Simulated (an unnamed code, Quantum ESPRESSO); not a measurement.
# N (P6_3/mmc): what a setting does to the phonons, part 4 of 6

Which settings are enough for the phonons of N (P6_3/mmc)?

Quantum ESPRESSO 7.5; DFT LDA, scalar-relativistic, plane waves, PseudoDojo stringent norm-conserving pseudopotentials.

So far. Step 5 (Zone-centre response): The acoustic modes at Γ come out as far as 1.6 cm⁻¹ from zero, where they should vanish, a small numerical error; the Born charges miss their sum rule by 6.8e-4 e, which is good. The lowest optical mode is imaginary, 70i cm⁻¹, an instability at this level and on this k mesh. Step 6 (Modes with the sum rule): The rule moves no optical mode by more than 0.1 cm⁻¹. The relaxed cell has a = 3.515, c = 6.833 Å (conventional setting).

## (12) Response at one wavevector, tr2_ph 1e-18

It starts from a fresh copy of the ground state of step 4.

ph.in reads:

```
phonons
&inputph
   prefix = 'x'
   outdir = './tmp'
   fildyn = 's.dyn'
   tr2_ph = 1.0d-18
/
0.499999999988 0.288675135095 0.257227304169
```

The run is started by

```
$ OMP_NUM_THREADS=1 mpirun -n 4 ph.x -nk 4 -in ph.in > ph.out
```

Output:

```text
[banners, grids, parts of the stress and lines that vanish by symmetry left out]
[banner, memory and clock lines left out]
Program PHONON v.7.5

[...]
Exchange-correlation= PW
                           (   1   4   0   0   0   0   0)
[...]
kinetic-energy cutoff     =      84.0000  Ry
     charge density cutoff     =     336.0000  Ry
     Exchange-correlation= PW
                           (   1   4   0   0   0   0   0)
[...]
24 Sym. Ops., with inversion, found
[...]
number of k points=    78
[...]
End of band structure calculation
[...]
highest occupied, lowest unoccupied level (ev):    -4.2143    2.1017
[...]
kinetic-energy cut-off    =      84.0000  Ry
     charge density cut-off    =     336.0000  Ry
     convergence threshold     =      1.0E-18
[...]
Exchange-correlation= PW
                           (   1   4   0   0   0   0   0)
[...]
End of self-consistent calculation
     Convergence has been achieved
     Representation #   5 modes #   9  10
[...]
End of self-consistent calculation
     Convergence has been achieved
     Representation #   6 modes #  11  12
[...]
End of self-consistent calculation
     Convergence has been achieved
[...]
q = (    0.500000000   0.288675135   0.257227304 )
[...]
freq (    1) =      -1.521319 [THz] =     -50.745731 [cm-1]
     freq (    2) =      -1.521319 [THz] =     -50.745731 [cm-1]
     freq (    3) =       0.707587 [THz] =      23.602555 [cm-1]
     freq (    4) =       0.707587 [THz] =      23.602555 [cm-1]
     freq (    5) =       1.845471 [THz] =      61.558288 [cm-1]
     freq (    6) =       1.845471 [THz] =      61.558288 [cm-1]
     freq (    7) =       2.992781 [THz] =      99.828440 [cm-1]
     freq (    8) =       2.992781 [THz] =      99.828440 [cm-1]
     freq (    9) =       3.064935 [THz] =     102.235216 [cm-1]
     freq (   10) =       3.064935 [THz] =     102.235216 [cm-1]
     freq (   11) =      70.822188 [THz] =    2362.373920 [cm-1]
     freq (   12) =      70.822188 [THz] =    2362.373920 [cm-1]
 **************************************************************************
```

Hardware: 4 MPI ranks of AMD EPYC 9R45, shared host.

The highest mode lies at 2362.4 cm⁻¹, +0.0 from the run before, and the lowest at 50.8i cm⁻¹; 58 response iterations.

## (13) Response at one wavevector, tr2_ph 1e-20

It starts from a fresh copy of the ground state of step 4.

ph.in: that of step 12 with these lines changed.

```diff
@@ -5,3 +5,3 @@
    fildyn = 's.dyn'
-   tr2_ph = 1.0d-18
+   tr2_ph = 1.0d-20
 /
```

Output:

```text
[banners, grids, parts of the stress and lines that vanish by symmetry left out]
[banner, memory and clock lines left out]
Program PHONON v.7.5

[...]
Exchange-correlation= PW
                           (   1   4   0   0   0   0   0)
[...]
kinetic-energy cutoff     =      84.0000  Ry
     charge density cutoff     =     336.0000  Ry
     Exchange-correlation= PW
                           (   1   4   0   0   0   0   0)
[...]
24 Sym. Ops., with inversion, found
[...]
number of k points=    78
[...]
End of band structure calculation
[...]
highest occupied, lowest unoccupied level (ev):    -4.2143    2.1017
[...]
kinetic-energy cut-off    =      84.0000  Ry
     charge density cut-off    =     336.0000  Ry
     convergence threshold     =      1.0E-20
[...]
Exchange-correlation= PW
                           (   1   4   0   0   0   0   0)
[...]
End of self-consistent calculation
     Convergence has been achieved
     Representation #   5 modes #   9  10
[...]
End of self-consistent calculation
     Convergence has been achieved
     Representation #   6 modes #  11  12
[...]
End of self-consistent calculation
     Convergence has been achieved
[...]
q = (    0.500000000   0.288675135   0.257227304 )
[...]
freq (    1) =      -1.521319 [THz] =     -50.745731 [cm-1]
     freq (    2) =      -1.521319 [THz] =     -50.745731 [cm-1]
     freq (    3) =       0.709097 [THz] =      23.652927 [cm-1]
     freq (    4) =       0.709097 [THz] =      23.652927 [cm-1]
     freq (    5) =       1.845017 [THz] =      61.543159 [cm-1]
     freq (    6) =       1.845017 [THz] =      61.543159 [cm-1]
     freq (    7) =       2.992781 [THz] =      99.828440 [cm-1]
     freq (    8) =       2.992781 [THz] =      99.828440 [cm-1]
     freq (    9) =       3.065047 [THz] =     102.238961 [cm-1]
     freq (   10) =       3.065047 [THz] =     102.238961 [cm-1]
     freq (   11) =      70.822200 [THz] =    2362.374299 [cm-1]
     freq (   12) =      70.822200 [THz] =    2362.374299 [cm-1]
 **************************************************************************
```

The highest mode lies at 2362.4 cm⁻¹, +0.0 from the run before, and the lowest at 50.8i cm⁻¹; 63 response iterations.

## (14) The series together: tr2_ph

No sum rule. Series, by row:

| tr2_ph | mode 1 (cm⁻¹) | mode 2 (cm⁻¹) | mode 3 (cm⁻¹) | mode 4 (cm⁻¹) | mode 5 (cm⁻¹) | mode 6 (cm⁻¹) | mode 7 (cm⁻¹) | mode 8 (cm⁻¹) | mode 9 (cm⁻¹) | mode 10 (cm⁻¹) | mode 11 (cm⁻¹) | mode 12 (cm⁻¹) | pressure (GPa) |
| --- | --- | --- | --- | --- | --- | --- | --- | --- | --- | --- | --- | --- | --- |
| 1.00e-8 | -851.4 | -851.4 | -595.3 | -595.3 | -487.9 | -487.9 | 218.2 | 218.2 | 776.6 | 776.6 | 2335 | 2335 | 0 |
| 1.00e-10 | -379.3 | -379.3 | -251.8 | -251.8 | -183.2 | -183.2 | -105.8 | -105.8 | 205.3 | 205.3 | 2357 | 2357 | 0 |
| 1.00e-12 | -57.12 | -57.12 | -33.82 | -33.82 | 54.18 | 54.18 | 75.01 | 75.01 | 130.4 | 130.4 | 2362 | 2362 | 0 |
| 1.00e-14 | -50.7 | -50.7 | -13.04 | -13.04 | 60.02 | 60.02 | 100.4 | 100.4 | 102.4 | 102.4 | 2362 | 2362 | 0 |
| 1.00e-16 | -50.98 | -50.98 | 25.21 | 25.21 | 61.81 | 61.81 | 100 | 100 | 102.2 | 102.2 | 2362 | 2362 | 0 |
| 1.00e-18 | -50.75 | -50.75 | 23.6 | 23.6 | 61.56 | 61.56 | 99.83 | 99.83 | 102.2 | 102.2 | 2362 | 2362 | 0 |
| 1.00e-20 | -50.75 | -50.75 | 23.65 | 23.65 | 61.54 | 61.54 | 99.83 | 99.83 | 102.2 | 102.2 | 2362 | 2362 | 0 |

Shifts of the modes along the series. The frequency less that of the tightest run by log10 tr2_ph:

| log10 tr2_ph | mode 3 (cm⁻¹) | mode 5 (cm⁻¹) | mode 7 (cm⁻¹) | mode 9 (cm⁻¹) | mode 11 (cm⁻¹) |
| --- | --- | --- | --- | --- | --- |
| -20.00 | 0 | 0 | 0 | 0 | 0 |
| -18.00 | -0.05 | 0.02 | 0 | 0 | 0 |
| -16.00 | 1.56 | 0.27 | 0.22 | -0.07 | 0 |
| -14.00 | -36.7 | -1.52 | 0.53 | 0.13 | -0.07 |
| -12.00 | -57.5 | -7.36 | -24.8 | 28.1 | -0.25 |
| -10.00 | -275 | -245 | -206 | 103 | -5.4 |
| -8.00 | -619 | -549 | 118 | 674 | -26.9 |

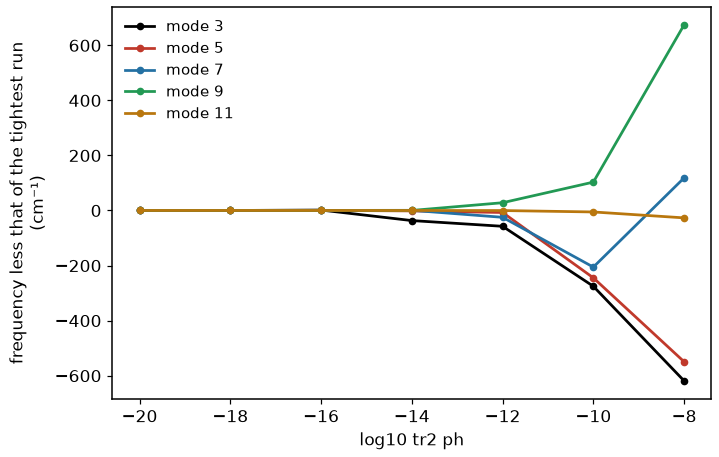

Frequency less that of the tightest run against log10 tr2_ph.

The modes lie up to 800.7 cm⁻¹ from the reference run of the series, and 0.05 cm⁻¹ in the run next to it.

## (15) Self-consistent run for the response, k mesh 2×2×1

The response is a sum over the zone, so the k mesh is scanned at a fixed cell.

scf.in reads:

```
&control
   calculation = 'scf'
   prefix = 'x'
   outdir = './tmp'
   pseudo_dir = './pseudo'
   tprnfor = .true.
   tstress = .true.
/
&system
   ibrav = 0
   nat = 4
   ntyp = 1
   ecutwfc = 84.0
   occupations = 'fixed'
   nbnd = 12
/
&electrons
   conv_thr = 1.0d-12
   mixing_beta = 0.7
   electron_maxstep = 100
/
ATOMIC_SPECIES
 N      14.0070  N.upf
CELL_PARAMETERS angstrom
     3.515473565    0.000000000    0.000000000
    -1.757736785    3.044489412    0.000000000
     0.000000000    0.000000000    6.833398920
ATOMIC_POSITIONS crystal
 N      0.333333333   0.666666667   0.330337501
 N      0.333333333   0.666666667   0.169662499
 N      0.666666667   0.333333333   0.830337501
 N      0.666666667   0.333333333   0.669662499
K_POINTS automatic
 2 2 1 0 0 0
```

The run is started by

```
$ OMP_NUM_THREADS=1 mpirun -n 4 pw.x -nk 2 -in scf.in > scf.out
```

Output:

```text
[banners, grids, parts of the stress and lines that vanish by symmetry left out]
[banner, memory and clock lines left out]
Program PWSCF v.7.5

[...]
kinetic-energy cutoff     =      84.0000  Ry
     charge density cutoff     =     336.0000  Ry
     scf convergence threshold =      1.0E-12
[...]
Exchange-correlation= SLA  PW   NOGX NOGC
                           (   1   4   0   0   0   0   0)
[...]
24 Sym. Ops., with inversion, found (12 have fractional translation)
[...]
number of k points=     2
[...]
End of self-consistent calculation
[...]
highest occupied, lowest unoccupied level (ev):    -4.1826    2.1251
!    total energy              =     -82.80547552 Ry
[...]
convergence has been achieved in   9 iterations
[...]
atom    1 type  1   force =     0.00000000    0.00000000   -0.01139079
     atom    2 type  1   force =     0.00000000   -0.00000000    0.01139079
     atom    3 type  1   force =     0.00000000   -0.00000000   -0.01139079
     atom    4 type  1   force =     0.00000000    0.00000000    0.01139079
     Total force =     0.022782     Total SCF correction =     0.000001
[...]
total   stress  (Ry/bohr**3)                   (kbar)     P=        3.68
[...]
XML data file, charge density, pseudopotentials, collected wavefunctions
```

Hardware: 4 MPI ranks.

## (16) Response at one wavevector, k mesh 2×2×1

It starts from a fresh copy of the ground state of step 15.

ph.in: that of step 13 with these lines changed.

```diff
@@ -5,3 +5,3 @@
    fildyn = 's.dyn'
-   tr2_ph = 1.0d-20
+   tr2_ph = 1.0d-18
 /
```

The run is started by

```
$ OMP_NUM_THREADS=1 mpirun -n 4 ph.x -nk 2 -in ph.in > ph.out
```

Output:

```text
[banners, grids, parts of the stress and lines that vanish by symmetry left out]
[banner, memory and clock lines left out]
Program PHONON v.7.5

[...]
Exchange-correlation= PW
                           (   1   4   0   0   0   0   0)
[...]
kinetic-energy cutoff     =      84.0000  Ry
     charge density cutoff     =     336.0000  Ry
     Exchange-correlation= PW
                           (   1   4   0   0   0   0   0)
[...]
24 Sym. Ops., with inversion, found
[...]
number of k points=     6
[...]
End of band structure calculation
[...]
highest occupied, lowest unoccupied level (ev):    -4.1826    2.1251
[...]
kinetic-energy cut-off    =      84.0000  Ry
     charge density cut-off    =     336.0000  Ry
     convergence threshold     =      1.0E-18
[...]
Exchange-correlation= PW
                           (   1   4   0   0   0   0   0)
[...]
End of self-consistent calculation
     Convergence has been achieved
     Representation #   5 modes #   9  10
[...]
End of self-consistent calculation
     Convergence has been achieved
     Representation #   6 modes #  11  12
[...]
End of self-consistent calculation
     Convergence has been achieved
[...]
q = (    0.500000000   0.288675135   0.257227304 )
[...]
freq (    1) =      -0.886555 [THz] =     -29.572305 [cm-1]
     freq (    2) =      -0.886555 [THz] =     -29.572305 [cm-1]
     freq (    3) =       1.526739 [THz] =      50.926533 [cm-1]
     freq (    4) =       1.526739 [THz] =      50.926533 [cm-1]
     freq (    5) =       3.743064 [THz] =     124.855187 [cm-1]
     freq (    6) =       3.743064 [THz] =     124.855187 [cm-1]
     freq (    7) =       4.117549 [THz] =     137.346641 [cm-1]
     freq (    8) =       4.117549 [THz] =     137.346641 [cm-1]
     freq (    9) =       4.365680 [THz] =     145.623404 [cm-1]
     freq (   10) =       4.365680 [THz] =     145.623404 [cm-1]
     freq (   11) =      70.623769 [THz] =    2355.755361 [cm-1]
     freq (   12) =      70.623769 [THz] =    2355.755361 [cm-1]
 **************************************************************************
```

## (17) Ground state, k mesh 3×3×2

scf.in: that of step 15 with these lines changed.

```diff
@@ -33,2 +33,2 @@
 K_POINTS automatic
- 2 2 1 0 0 0
+ 3 3 2 0 0 0
```

The run is started by

```
$ OMP_NUM_THREADS=1 mpirun -n 4 pw.x -nk 4 -in scf.in > scf.out
```

Output:

```text
[banners, grids, parts of the stress and lines that vanish by symmetry left out]
[banner, memory and clock lines left out]
Program PWSCF v.7.5

[...]
kinetic-energy cutoff     =      84.0000  Ry
     charge density cutoff     =     336.0000  Ry
     scf convergence threshold =      1.0E-12
[...]
Exchange-correlation= SLA  PW   NOGX NOGC
                           (   1   4   0   0   0   0   0)
[...]
24 Sym. Ops., with inversion, found (12 have fractional translation)
[...]
number of k points=     6
[...]
End of self-consistent calculation
[...]
highest occupied, lowest unoccupied level (ev):    -4.2137    2.1098
!    total energy              =     -82.81255376 Ry
[...]
convergence has been achieved in   9 iterations
[...]
atom    1 type  1   force =     0.00000000    0.00000000   -0.00016926
     atom    2 type  1   force =     0.00000000    0.00000000    0.00016926
     atom    3 type  1   force =     0.00000000   -0.00000000   -0.00016926
     atom    4 type  1   force =     0.00000000   -0.00000000    0.00016926
     Total force =     0.000339     Total SCF correction =     0.000001
[...]
total   stress  (Ry/bohr**3)                   (kbar)     P=        0.05
[...]
XML data file, charge density, pseudopotentials, collected wavefunctions
```

Hardware: 4 MPI ranks.

## (18) Response at one wavevector, k mesh 3×3×2

It starts from a fresh copy of the ground state of step 17.

ph.in is that of step 16.

The run is started by

```
$ OMP_NUM_THREADS=1 mpirun -n 4 ph.x -nk 4 -in ph.in > ph.out
```

Output:

```text
[banners, grids, parts of the stress and lines that vanish by symmetry left out]
[banner, memory and clock lines left out]
Program PHONON v.7.5

[...]
Exchange-correlation= PW
                           (   1   4   0   0   0   0   0)
[...]
kinetic-energy cutoff     =      84.0000  Ry
     charge density cutoff     =     336.0000  Ry
     Exchange-correlation= PW
                           (   1   4   0   0   0   0   0)
[...]
24 Sym. Ops., with inversion, found
[...]
number of k points=    16
[...]
End of band structure calculation
[...]
highest occupied, lowest unoccupied level (ev):    -4.2137    2.1098
[...]
kinetic-energy cut-off    =      84.0000  Ry
     charge density cut-off    =     336.0000  Ry
     convergence threshold     =      1.0E-18
[...]
Exchange-correlation= PW
                           (   1   4   0   0   0   0   0)
[...]
End of self-consistent calculation
     Convergence has been achieved
     Representation #   5 modes #   9  10
[...]
End of self-consistent calculation
     Convergence has been achieved
     Representation #   6 modes #  11  12
[...]
End of self-consistent calculation
     Convergence has been achieved
[...]
q = (    0.500000000   0.288675135   0.257227304 )
[...]
freq (    1) =      -1.486858 [THz] =     -49.596256 [cm-1]
     freq (    2) =      -1.486858 [THz] =     -49.596256 [cm-1]
     freq (    3) =       0.755129 [THz] =      25.188401 [cm-1]
     freq (    4) =       0.755129 [THz] =      25.188401 [cm-1]
     freq (    5) =       1.877351 [THz] =      62.621685 [cm-1]
     freq (    6) =       1.877351 [THz] =      62.621685 [cm-1]
     freq (    7) =       3.008417 [THz] =     100.349990 [cm-1]
     freq (    8) =       3.008417 [THz] =     100.349990 [cm-1]
     freq (    9) =       3.078575 [THz] =     102.690200 [cm-1]
     freq (   10) =       3.078575 [THz] =     102.690200 [cm-1]
     freq (   11) =      70.822036 [THz] =    2362.368842 [cm-1]
     freq (   12) =      70.822036 [THz] =    2362.368842 [cm-1]
 **************************************************************************
```

Hardware: 4 MPI ranks.

## (19) Ground state, k mesh 4×4×3

scf.in: that of step 17 with these lines changed.

```diff
@@ -33,2 +33,2 @@
 K_POINTS automatic
- 3 3 2 0 0 0
+ 4 4 3 0 0 0
```

The run is started by

```
$ OMP_NUM_THREADS=1 mpirun -n 4 pw.x -nk 4 -in scf.in > scf.out
```

Output:

```text
[banners, grids, parts of the stress and lines that vanish by symmetry left out]
[banner, memory and clock lines left out]
Program PWSCF v.7.5

[...]
kinetic-energy cutoff     =      84.0000  Ry
     charge density cutoff     =     336.0000  Ry
     scf convergence threshold =      1.0E-12
[...]
Exchange-correlation= SLA  PW   NOGX NOGC
                           (   1   4   0   0   0   0   0)
[...]
24 Sym. Ops., with inversion, found (12 have fractional translation)
[...]
number of k points=     8
[...]
End of self-consistent calculation
[...]
highest occupied, lowest unoccupied level (ev):    -4.2143    2.1017
!    total energy              =     -82.81262903 Ry
[...]
convergence has been achieved in   9 iterations
[...]
atom    1 type  1   force =    -0.00000000   -0.00000000    0.00001573
     atom    2 type  1   force =     0.00000000    0.00000000   -0.00001573
     atom    3 type  1   force =     0.00000000   -0.00000000    0.00001573
     atom    4 type  1   force =     0.00000000    0.00000000   -0.00001573
     Total force =     0.000031     Total SCF correction =     0.000000
[...]
total   stress  (Ry/bohr**3)                   (kbar)     P=       -0.02
[...]
XML data file, charge density, pseudopotentials, collected wavefunctions
```

Hardware: 4 MPI ranks.

## (20) Response at one wavevector, k mesh 4×4×3

It starts from a fresh copy of the ground state of step 19.

ph.in is that of step 18.

The run is started by

```
$ OMP_NUM_THREADS=1 mpirun -n 4 ph.x -nk 4 -in ph.in > ph.out
```

Output:

```text
[banners, grids, parts of the stress and lines that vanish by symmetry left out]
[banner, memory and clock lines left out]
Program PHONON v.7.5

[...]
Exchange-correlation= PW
                           (   1   4   0   0   0   0   0)
[...]
kinetic-energy cutoff     =      84.0000  Ry
     charge density cutoff     =     336.0000  Ry
     Exchange-correlation= PW
                           (   1   4   0   0   0   0   0)
[...]
24 Sym. Ops., with inversion, found
[...]
number of k points=    28
[...]
End of band structure calculation
[...]
highest occupied, lowest unoccupied level (ev):    -4.2143    2.1017
[...]
kinetic-energy cut-off    =      84.0000  Ry
     charge density cut-off    =     336.0000  Ry
     convergence threshold     =      1.0E-18
[...]
Exchange-correlation= PW
                           (   1   4   0   0   0   0   0)
[...]
End of self-consistent calculation
     Convergence has been achieved
     Representation #   5 modes #   9  10
[...]
End of self-consistent calculation
     Convergence has been achieved
     Representation #   6 modes #  11  12
[...]
End of self-consistent calculation
     Convergence has been achieved
[...]
q = (    0.500000000   0.288675135   0.257227304 )
[...]
freq (    1) =      -1.520167 [THz] =     -50.707320 [cm-1]
     freq (    2) =      -1.520167 [THz] =     -50.707320 [cm-1]
     freq (    3) =       0.709378 [THz] =      23.662305 [cm-1]
     freq (    4) =       0.709378 [THz] =      23.662305 [cm-1]
     freq (    5) =       1.846866 [THz] =      61.604833 [cm-1]
     freq (    6) =       1.846866 [THz] =      61.604833 [cm-1]
     freq (    7) =       2.993245 [THz] =      99.843895 [cm-1]
     freq (    8) =       2.993245 [THz] =      99.843895 [cm-1]
     freq (    9) =       3.065146 [THz] =     102.242269 [cm-1]
     freq (   10) =       3.065146 [THz] =     102.242269 [cm-1]
     freq (   11) =      70.822243 [THz] =    2362.375726 [cm-1]
     freq (   12) =      70.822243 [THz] =    2362.375726 [cm-1]
 **************************************************************************
```

[end of part 4 of 6]

[Host names and launcher messages were left out of these logs when they were recorded.]

[Logs are printed without paths, hosts, clocks, repeated set-up lines and the standing remarks that a program may print on its own settings, such as how far it seeks lower states.]

[Hosts, paths, dates, database ids (printed as entryN), source tags and the programs' standing remarks are cut or masked in the printed files.]
